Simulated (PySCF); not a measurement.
**2,2,2-trifluoroethanol (C2H3F3O): NMR shifts at several levels of theory**

Aim: compute the NMR shifts of 2,2,2-trifluoroethanol (C2H3F3O) (`OCC(F)(F)F`) at several levels, and see how far they spread and what each costs.

Computed with PySCF 2.14.0, with density-fitted response routines of our own, on a single molecule in the gas phase. Atoms count from 0, in the outputs and in this text.

**Experimental background.**

From G. Saielli, R. Bini, A. Bagno, Computational 19F NMR. 2. Organic compounds, RSC Adv. 2014, ESI (exp. from Berger-Braun-Kalinowski 1994 and Everett 1995): 19F shift of F3, F4, F5 against CFCl3 (phase not stated) -77.8 ppm.

The runs below are set against these values where they give the same quantity.

## (1) Starting geometry

9 atoms, charge 0, multiplicity 1; geometry from: MMFF94s.

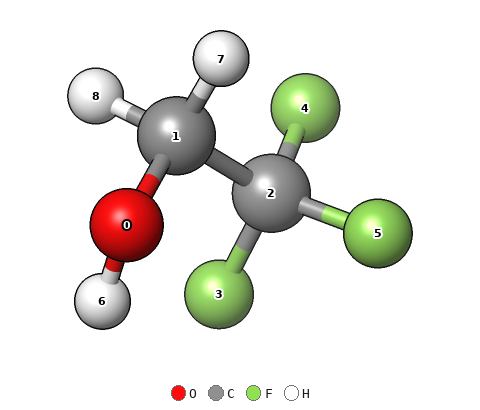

As it starts; oxygen red, carbon grey, fluorine green, hydrogen white, atoms numbered; sticks join atoms by distance.

## (2) Optimising the geometry at PBE0-D3(BJ)/def2-SVP

Job settings and geometry (Å):

```
{"job": {"xc": "PBE0", "basis": "def2-SVP", "d3": "d3bj", "grid": 1, "kind": "geom"}, "charge": 0, "multiplicity": 1}
O     -1.637990    -0.216435     0.175403
C     -0.398720     0.483136     0.363396
C      0.823905    -0.280070    -0.139993
F      0.658546    -0.623887    -1.439188
F      1.939099     0.477033    -0.053724
F      1.034298    -1.412377     0.562849
H     -1.643658    -0.561519    -0.737247
H     -0.295063     0.694989     1.431588
H     -0.480417     1.439130    -0.163083
```

What it wrote:

```text
step   0  E = -451.97985348  max force = 0.027196
step   1  E = -451.98011263  max force = 0.031985
step   2  E = -451.98306541  max force = 0.013826
step   3  E = -451.98380210  max force = 0.002296
step   4  E = -451.98402728  max force = 0.002709
step   5  E = -451.98415492  max force = 0.002876
step   6  E = -451.98417722  max force = 0.000778
step   7  E = -451.98417955  max force = 0.000250
step   8  E = -451.98418004  max force = 0.000104
optimisation converged
```

Run time: 54 s. Hardware: 1 thread, shared host.

Relaxation path:

```csv
step,energy from step 0 (eV),largest force component (eV/Å)
0,0.0000,1.3985
1,-0.0071,1.6447
2,-0.0874,0.7110
3,-0.1074,0.1181
4,-0.1136,0.1393
5,-0.1170,0.1479
6,-0.1177,0.0400
7,-0.1177,0.0129
8,-0.1177,0.0053
```

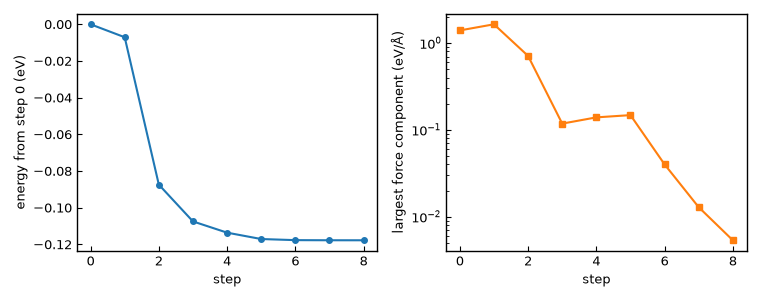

Energy and largest force along the relaxation.

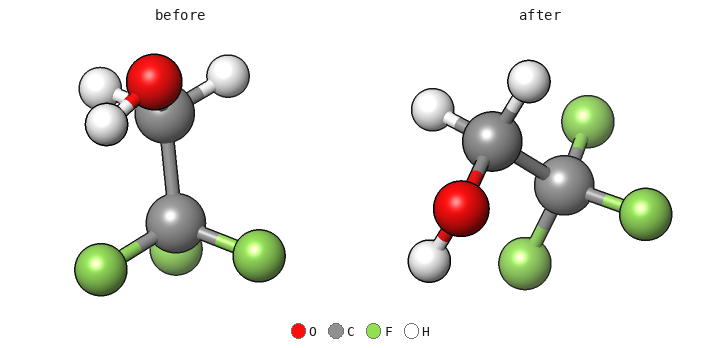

Before and after, at one scale.

Distances of close pairs at the start and the end, largest changes first:

```csv
bond,before (Å),after (Å),change (Å)
O0–C1,1.435,1.387,-0.048
C2–F5,1.349,1.329,-0.020
C2–F4,1.351,1.334,-0.017
C1–H8,1.094,1.107,+0.013
C1–C2,1.527,1.514,-0.012
O0–H6,0.976,0.964,-0.012
C2–F3,1.354,1.344,-0.010
C1–H7,1.094,1.100,+0.006
```

The end geometry stands in the next job.

```csv
at the end point,value
point group (found at 0.08 Å tolerance),C1
"rotational constants (GHz, main isotopes)","5.362, 2.863, 2.832"
dipole moment (D),1.59
```

## (3) Nuclear shieldings: WP04/pcSseg-2

Job settings and geometry (Å):

```
{"job": {"kind": "nmr", "xc": "WP04", "basis": "pcSseg-2", "pop": false}, "charge": 0, "multiplicity": 1}
O     -0.734496    -0.875287    -1.134908
C     -0.682457     0.127340    -0.177357
C      0.613569     0.093225     0.605102
F      1.659274     0.179992    -0.234350
F      0.684275     1.119829     1.453851
F      0.757284    -1.029634     1.301966
H     -0.007599    -0.737515    -1.752970
H     -1.509001    -0.026711     0.531569
H     -0.780842     1.148763    -0.592903
```

Level: GIAO WP04/pcSseg-2 NMR shielding, non-relativistic, gas phase.

What it wrote:

```text
coarse grid: 8376 points
cycle   1  E = -460.9709961194  dE =  1.027e+00  |g| = 1.562e+00  |ddm| = 1.951e+00
cycle   2  E = -460.2514900461  dE =  7.195e-01  |g| = 2.634e+00  |ddm| = 1.776e+00
cycle   3  E = -461.3186288443  dE = -1.067e+00  |g| = 1.805e-01  |ddm| = 1.307e+00
cycle   4  E = -461.3237224874  dE = -5.094e-03  |g| = 9.488e-02  |ddm| = 1.522e-01
cycle   5  E = -461.3251606656  dE = -1.438e-03  |g| = 2.624e-02  |ddm| = 4.968e-02
cycle   6  E = -461.3252673687  dE = -1.067e-04  |g| = 6.051e-03  |ddm| = 1.440e-02
cycle   7  E = -461.3252736410  dE = -6.272e-06  |g| = 1.281e-03  |ddm| = 3.603e-03
final grid: 84552 points
cycle   8  E = -461.3153199849  dE = -1.596e-04  |g| = 8.619e-03  |ddm| = 3.976e-02
cycle   9  E = -461.3153058262  dE =  1.416e-05  |g| = 1.278e-02  |ddm| = 9.336e-03
cycle  10  E = -461.3153328089  dE = -2.698e-05  |g| = 9.530e-04  |ddm| = 5.473e-03
cycle  11  E = -461.3153329113  dE = -1.024e-07  |g| = 5.171e-04  |ddm| = 7.210e-04
cycle  12  E = -461.3153329622  dE = -5.088e-08  |g| = 7.545e-05  |ddm| = 2.972e-04
cycle  13  E = -461.3153329628  dE = -5.639e-10  |g| = 4.425e-05  |ddm| = 4.615e-05
cycle  14  E = -461.3153329631  dE = -3.192e-10  |g| = 2.728e-06  |ddm| = 2.047e-05
converged SCF energy = -461.3153329631

GIAO shielding tensors (ppm)
atom      isotropic    diamagn.    paramagn.     s11        s22        s33       span
  0 O      298.584     383.382     -84.798    271.770    281.239    342.743     70.973
  1 C      104.202     240.649    -136.446     81.623     95.164    135.820     54.197
  2 C       32.700     241.087    -208.387     28.404     33.659     36.036      7.632
  3 F      267.249     473.499    -206.249    171.753    270.930    359.066    187.313
  4 F      264.576     471.179    -206.603    175.856    266.126    351.744    175.888
  5 F      264.582     471.249    -206.667    175.403    266.095    352.249    176.846
  6 H       30.353      31.054      -0.701     21.357     28.089     41.614     20.257
  7 H       27.914      28.806      -0.892     24.545     27.846     31.351      6.806
  8 H       27.833      29.660      -1.827     23.797     27.945     31.757      7.961
```

Wall time 50 s (1 thread, shared host).

Shifts follow as δ = σ(reference) − σ, with reference shieldings (ppm) from runs at the same level and on the same kind of geometry: 1H TMS 31.61, 13C TMS 172.1, 19F CFCl3 177.3, 17O H2O 314.1. The references are single molecules in the gas phase, so shifts against H2O, NH3, PH3, H3PO4 or CFCl3 are not on the usual liquid scales and can be off by tens of ppm. Atoms listed in one row are averaged.

```csv
atoms,environment,σ (ppm),δ (ppm),measured
C2,CF3 carbon,32.7,139.4,–
C1,sp3 CH2 bonded to O,104.2,67.9,–
"H7, H8",hydrogen on an sp3 CH2 bonded to O,27.87,3.74,–
H6,hydrogen on an alcohol oxygen,30.35,1.26,–
O0,alcohol oxygen,298.6,15.5,–
"F3, F4, F5",fluorine of a CF3 group,265.5,-88.1,-77.8
```

Measured data from: G. Saielli, R. Bini, A. Bagno, Computational 19F NMR. 2. Organic compounds, RSC Adv. 2014, ESI (exp. from Berger-Braun-Kalinowski 1994 and Everett 1995), against CFCl3.

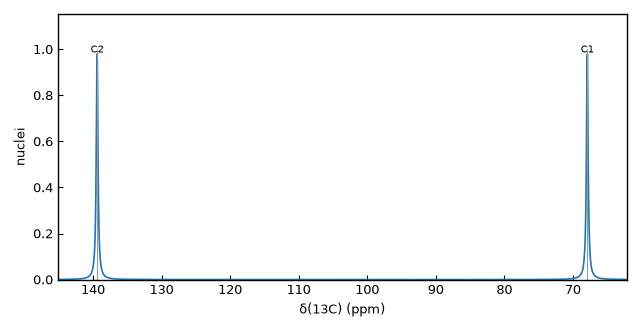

13C lines at the computed shifts, without couplings. Lines are broadened to a width of 0.29 ppm (Lorentzian).

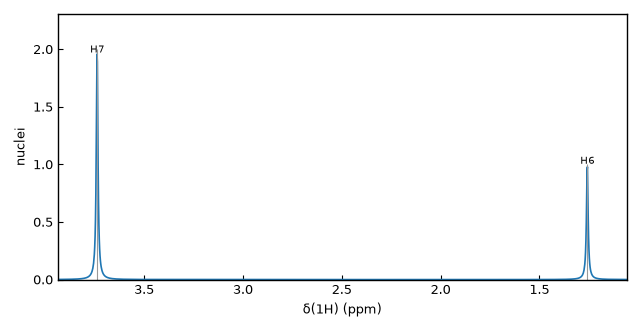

1H lines at the computed shifts, without couplings. Lines are broadened to a width of 0.01 ppm (Lorentzian).

## (4) NMR shieldings: B97-2/pcSseg-2

Settings changed since step 3:

```diff
@@ -1,2 +1,2 @@
-{"job": {"kind": "nmr", "xc": "WP04", "basis": "pcSseg-2", "pop": false}, "charge": 0, "multiplicity": 1}
+{"job": {"kind": "nmr", "xc": "B97-2", "basis": "pcSseg-2", "pop": false}, "charge": 0, "multiplicity": 1}
 O     -0.734496    -0.875287    -1.134908
```

Method: GIAO B97-2/pcSseg-2 NMR shielding, non-relativistic, gas phase.

What it wrote:

```text
coarse grid: 8376 points
cycle   1  E = -452.6448130020  dE =  9.781e-01  |g| = 1.093e+00  |ddm| = 1.971e+00
cycle   2  E = -452.3783156996  dE =  2.665e-01  |g| = 1.708e+00  |ddm| = 1.225e+00
cycle   3  E = -452.8330831969  dE = -4.548e-01  |g| = 7.216e-02  |ddm| = 8.037e-01
cycle   4  E = -452.8336896854  dE = -6.065e-04  |g| = 4.883e-02  |ddm| = 6.383e-02
cycle   5  E = -452.8340890899  dE = -3.994e-04  |g| = 1.012e-02  |ddm| = 2.569e-02
cycle   6  E = -452.8341033952  dE = -1.431e-05  |g| = 3.095e-03  |ddm| = 6.281e-03
cycle   7  E = -452.8341051705  dE = -1.775e-06  |g| = 4.523e-04  |ddm| = 1.883e-03
final grid: 84552 points
cycle   8  E = -452.8254090075  dE = -1.169e-04  |g| = 8.731e-03  |ddm| = 3.874e-02
cycle   9  E = -452.8254023251  dE =  6.682e-06  |g| = 1.102e-02  |ddm| = 6.815e-03
cycle  10  E = -452.8254184735  dE = -1.615e-05  |g| = 8.326e-04  |ddm| = 4.004e-03
cycle  11  E = -452.8254185918  dE = -1.184e-07  |g| = 2.513e-04  |ddm| = 6.178e-04
cycle  12  E = -452.8254186046  dE = -1.280e-08  |g| = 3.367e-05  |ddm| = 1.687e-04
cycle  13  E = -452.8254186048  dE = -1.854e-10  |g| = 1.322e-05  |ddm| = 2.561e-05
converged SCF energy = -452.8254186048

GIAO shielding tensors (ppm)
atom      isotropic    diamagn.    paramagn.     s11        s22        s33       span
  0 O      313.646     381.842     -68.196    283.322    297.921    359.696     76.375
  1 C      117.484     241.955    -124.471     95.400    108.531    148.522     53.122
  2 C       50.169     240.634    -190.465     46.587     49.826     54.093      7.505
  3 F      271.364     470.779    -199.416    180.201    279.242    354.648    174.447
  4 F      268.153     468.354    -200.201    184.348    274.514    345.597    161.250
  5 F      269.149     468.534    -199.385    184.663    274.565    348.218    163.555
  6 H       30.517      31.310      -0.794     21.147     28.168     42.236     21.089
  7 H       27.669      28.804      -1.135     24.161     27.592     31.255      7.094
  8 H       27.594      29.680      -2.087     23.328     27.694     31.760      8.432
```

Wall time 48 s (1 thread, shared host).

Key values: δ C2 133.3, C1 66.0, O0 12.6, F3 -92.1, H7 3.73, H6 0.84 ppm (means over like atoms).

## (5) Nuclear shieldings: BHandHLYP/pcSseg-2

Settings changed since step 4:

```diff
@@ -1,2 +1,2 @@
-{"job": {"kind": "nmr", "xc": "B97-2", "basis": "pcSseg-2", "pop": false}, "charge": 0, "multiplicity": 1}
+{"job": {"kind": "nmr", "xc": "BHandHLYP", "basis": "pcSseg-2", "pop": false}, "charge": 0, "multiplicity": 1}
 O     -0.734496    -0.875287    -1.134908
```

With the program's defaults for keys left out, this is: GIAO BHandHLYP/pcSseg-2 NMR shielding, non-relativistic, gas phase.

What it wrote:

```text
coarse grid: 8376 points
cycle   1  E = -452.5941201678  dE =  1.051e+00  |g| = 1.058e+00  |ddm| = 1.947e+00
cycle   2  E = -452.5480675077  dE =  4.605e-02  |g| = 1.237e+00  |ddm| = 9.842e-01
cycle   3  E = -452.7803141482  dE = -2.322e-01  |g| = 5.040e-02  |ddm| = 5.314e-01
cycle   4  E = -452.7807080646  dE = -3.939e-04  |g| = 2.597e-02  |ddm| = 3.747e-02
cycle   5  E = -452.7808161568  dE = -1.081e-04  |g| = 7.843e-03  |ddm| = 1.495e-02
cycle   6  E = -452.7808257837  dE = -9.627e-06  |g| = 1.857e-03  |ddm| = 4.399e-03
final grid: 84552 points
cycle   7  E = -452.7753664945  dE = -3.863e-05  |g| = 2.442e-03  |ddm| = 1.844e-02
cycle   8  E = -452.7753667058  dE = -2.113e-07  |g| = 2.181e-03  |ddm| = 2.102e-03
cycle   9  E = -452.7753674237  dE = -7.179e-07  |g| = 3.249e-04  |ddm| = 9.802e-04
cycle  10  E = -452.7753674384  dE = -1.472e-08  |g| = 9.837e-05  |ddm| = 1.736e-04
cycle  11  E = -452.7753674404  dE = -1.947e-09  |g| = 2.079e-05  |ddm| = 6.532e-05
cycle  12  E = -452.7753674404  dE = -8.095e-11  |g| = 9.116e-06  |ddm| = 1.414e-05
converged SCF energy = -452.7753674404

GIAO shielding tensors (ppm)
atom      isotropic    diamagn.    paramagn.     s11        s22        s33       span
  0 O      319.496     381.003     -61.507    287.384    303.328    367.776     80.393
  1 C      119.366     238.153    -118.787     98.598    110.704    148.795     50.197
  2 C       54.970     238.474    -183.504     49.799     56.979     58.133      8.334
  3 F      282.649     470.305    -187.656    188.697    292.174    367.077    178.380
  4 F      279.397     468.004    -188.607    192.429    286.704    359.058    166.629
  5 F      280.458     468.081    -187.622    192.683    287.078    361.615    168.932
  6 H       30.321      31.011      -0.690     20.715     27.812     42.436     21.721
  7 H       27.757      28.509      -0.751     24.138     27.610     31.524      7.387
  8 H       27.764      29.374      -1.610     23.466     27.856     31.971      8.505
```

It took 46 s on 1 thread, shared host.

In short: δ C2 129.3, C1 64.9, O0 7.1, F3 -78.8, H7 3.69, H6 1.13 ppm (means over like atoms).

(Part 1 of 2 ends here.)
